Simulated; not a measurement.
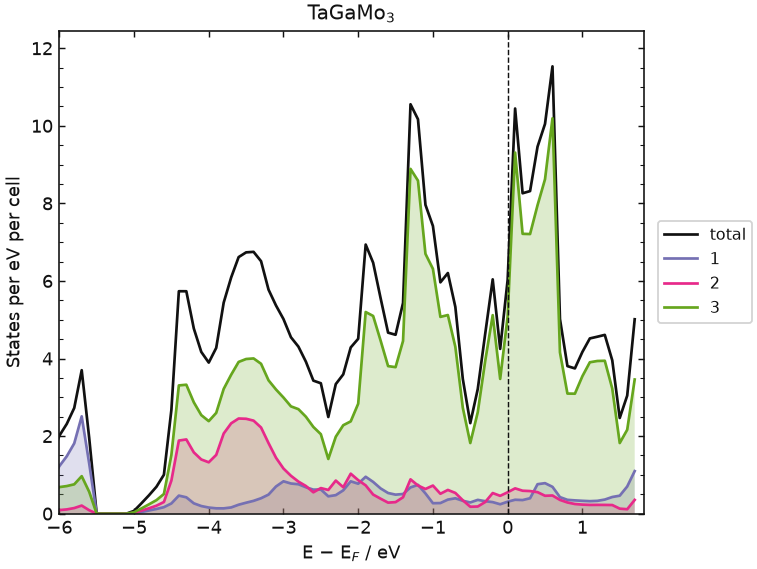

Density of states. Energies are counted from the Fermi level. The partial curves are projected on Löwdin-orthogonalised atomic shells.

System: TaGaMo3, space group Pm-3m, 5 atoms in the cell.

DFT PBE, scalar-relativistic, plane waves, PAW, no spin polarisation, 8×8×8 k mesh, 420 eV cutoff, Gaussian smearing of 0.1 eV.

Question: The numbered curves are projections. Which is which? The candidates: Ga, Mo, Ta.

Answer: 1 is Ga; 2 is Ta; 3 is Mo.

Question: Metal or insulator, and how many states lie at the Fermi level?

Answer: It is a metal. The density of states at the Fermi level isn't well fixed here: it changes fast, and within 0.3 eV it runs from 4.2 to 10 per eV and cell.

The structure is an invented one, so it need not be a known or stable phase. Spin-orbit coupling is left out, which matters for Ta. The run has no spin polarisation, and a density of states this high at the Fermi level may favour a magnetic state.

Cost: the PBE single point behind this (5 atoms in its input) took 2 min (wall time) on one thread of Intel Xeon Platinum 8259CL (Skylake/Cascade Lake), with a peak memory of 0.56 GiB. The host was shared with other jobs. The program was a development build.
